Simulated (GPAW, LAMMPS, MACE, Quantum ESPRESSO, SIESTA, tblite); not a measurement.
# A vacancy of O in glassy B2O3 (65 atoms): do the methods agree on the site?

At which of several sites of glassy B2O3 (65 atoms) does a vacancy of O cost least, and do cheaper methods find the same site as plane waves?

The results are calculated values.

### 1. The structure

The cell holds 65 atoms (26 B and 39 O), with edges of 9.13, 9.13 and 9.13 Å. Recipe: 65 atoms (26 B, 39 O) placed at random at 1.93 g/cm³, melted at 3000 K for 20 ps at fixed volume with the Buckingham and Coulomb pair potential of Guillot and Sator (Geochim. Cosmochim. Acta 71, 1249 (2007)) with the boron terms of Wang et al. (J. Non-Cryst. Solids 498, 294 (2018)). Quenched from 3000 K to 300 K at 100 K/ps and fixed volume, held 10 ps at zero pressure. Then the atoms were relaxed with MACE MPA-0 medium in the fixed cell.

### 2. The reference input

Quantum ESPRESSO 7.5: Kohn-Sham DFT, PBE, SSSP efficiency 1.3.0 pseudopotentials, plane waves. Its input, pw.in, for the unchanged cell:

```
&control
  calculation = 'scf'
  pseudo_dir = './pseudo'
  outdir = './tmp'
  disk_io = 'none'
  tprnfor = .true.
  tstress = .true.
/
&system
  ibrav = 0
  nat = 65
  ntyp = 2
  ecutwfc = 60
  ecutrho = 480
  nosym = .true.
  occupations = 'smearing'
  smearing = 'fd'
  degauss = 0.003675
/
&electrons
  conv_thr = 3.3e-07
  electron_maxstep = 100
  mixing_beta = 0.4
  mixing_mode = 'plain'
  diagonalization = 'david'
/
ATOMIC_SPECIES
B 10.810 B.upf
O 15.999 O.upf
CELL_PARAMETERS angstrom
9.12592 0.00000 0.00000
0.00000 9.12592 0.00000
0.00000 0.00000 9.12592
ATOMIC_POSITIONS crystal
B 0.43753 0.23951 0.02593
B 0.46580 0.23195 0.40995
B 0.54259 0.32410 0.73124
B 0.68494 0.88913 0.70091
[... 59 atom lines left out ...]
O 0.60713 0.95827 0.03709
O 0.59979 0.29742 0.39720
K_POINTS gamma
```

```console
$ OMP_NUM_THREADS=1 mpirun -np 2 pw.x -in pw.in > output.txt
```

The job ended after 93 s (2 MPI ranks of Arm Neoverse V1, shared host; peak memory 1.5 GiB; 3.1 min of CPU time).

It converged with an r.m.s. force component of 0.062 eV/Å and a pressure of -1.6 GPa.

### 3. The levels

The levels share the cells and solve them as single points, though not every level runs every cell. CPU time is summed over a level's finished runs, on a host shared with the other runs, so it is rough; the force column is the median over cells of the r.m.s. difference of force components from the reference.

| level | basis or training data | k-points | runs finished | CPU time | peak memory (GiB) | force difference (meV/Å) |
| --- | --- | --- | --- | --- | --- | --- |
| QE, PBE | plane waves, SSSP efficiency, 60/480 Ry | Γ | 6 of 6 | 20 min | 1.5 | reference |
| GPAW dzp, PBE | dzp orbitals, PAW, h 0.18 Å | Γ | 5 of 5 | - | - | 202 |
| SIESTA DZP, PBE | DZP orbitals, shift 0.01 Ry, mesh 500 Ry | Γ | 5 of 5 | - | - | 106 |
| tblite GFN1-xTB | tight binding with its own dispersion term | Γ | 5 of 5 | - | - | 173 |
| MACE MP-0b2 small | trained on PBE(+U) plane-wave data | - | 6 of 6 | - | - | 114 |
| MACE MPA-0 medium | trained on PBE(+U) plane-wave data | - | 6 of 6 | - | - | 96 |

The reference's own r.m.s. force component runs from 62 to 483 meV/Å over these cells. MACE MPA-0 medium relaxed the atoms, so in the cells that it relaxed its own forces are small, and its entry isn't an independent test there.

### 4. The sites

Each changed cell was relaxed with MACE MPA-0 medium before the single points. Neighbours are the site's nearest atoms before the change.

```
site  nearest atoms  their mean distance (Å)  atoms within 6 Å  largest move on relaxing (Å)  longest force left in the reference (eV/Å)
 O27             B2                     1.38                75                          0.78                                        0.24
 O46             B2                     1.38                70                          0.85                                        0.38
 O50             B2                     1.38                77                          0.71                                        0.60
 O42             B2                     1.39                72                          1.38                                        3.66
 O49             B2                     1.36                81                          0.90                                        2.92
```

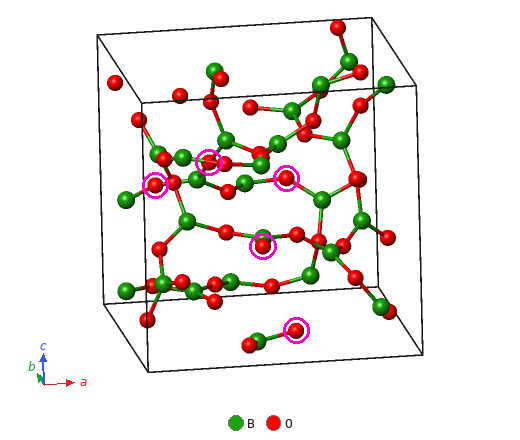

The unchanged cell with the tried sites ringed (boron green, oxygen red). Bonds to atoms that aren't drawn are left out. Some periodic images of atoms are drawn too.

### 5. Site energies

All changed cells hold the same atoms, so within one level their energies compare with no chemical potential. Energies in eV, less that of O27, the reference's cheapest site; the last column is the largest deviation from the reference once each row's mean is taken off.

```
            level   O27   O46   O50    O42    O49  cheapest  largest deviation
          QE, PBE  0.00  0.42  1.55   6.26   6.80       O27                  -
    GPAW dzp, PBE  0.00  0.43  1.52   6.48   7.09       O27               0.20
  SIESTA DZP, PBE  0.00  0.37  1.46   6.58   7.24       O27               0.32
  tblite GFN1-xTB  0.00  0.17  1.26   7.03   7.57       O27               0.58
MACE MP-0b2 small  0.00  0.21  0.97  -0.78  -0.59       O42               4.34
MACE MPA-0 medium  0.00  0.49  1.57   0.35   0.74       O27               3.68
```

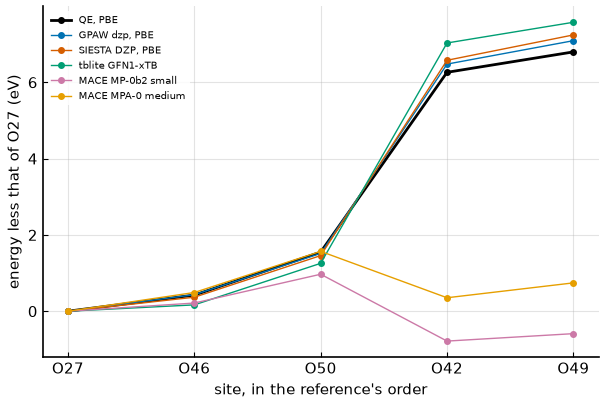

Site energies by level.

### 6. Outcome

In the reference the cheapest site is O27 (B2) and the dearest O49 (B2), 6.8 eV higher. 4 of the 5 other levels pick the same cheapest site; MACE MP-0b2 small picks O42. GPAW dzp, PBE follows the reference most closely (0.20 eV at worst) and MACE MP-0b2 small least (4.34 eV).

The other programs at PBE deviate by 0.32 eV at most, the learned potentials by 3.68 to 4.34 eV. The reference's gap of 5.56 eV in the unchanged cell becomes 4.60 eV (O27), 3.76 eV (O46), 4.18 eV (O50), 0.09 eV (O42) and 0.12 eV (O49).

Caveats: The geometries are those of MACE MPA-0 medium; forces of up to 3.7 eV/Å remain in the reference, so relaxing in DFT would lower the energies, by amounts that can differ from site to site and can change the order. For MACE MPA-0 medium alone these are relaxed energies. Defects interact with their periodic images. Atoms moved by over 1 Å in some relaxations, so part of the differences can come from the host's rearranging. The reference has no spin polarisation, so cut bonds at a vacancy can't carry moments. Only 5 of the 39 O sites are compared. Learned potentials don't solve for electrons, so the charge or spin state of a defect can't be set in them. The quench rate of 100 K/ps is many orders above laboratory rates, so the cell is likely richer in defects and strain than a real sample. The reference samples only Γ, in a cell whose shortest periodic width is 9 Å. The reference isn't exact: its cutoffs and mesh weren't converged further here. SIESTA's automatically made basis is far from complete, and its potentials were converted by us (checked for H, C, O, Si, Ge and Ca alone). Where levels are smeared, the DFT runs use Fermi–Dirac occupations at 580 K (0.05 eV), and energies are free energies.

[Logs are printed without paths, hosts, clocks, repeated set-up lines and the standing remarks that a program may print on its own settings, such as how far it seeks lower states.]

[Hosts, paths, dates, database ids (printed as entryN), source tags and the programs' standing remarks are cut or masked in the printed files.]
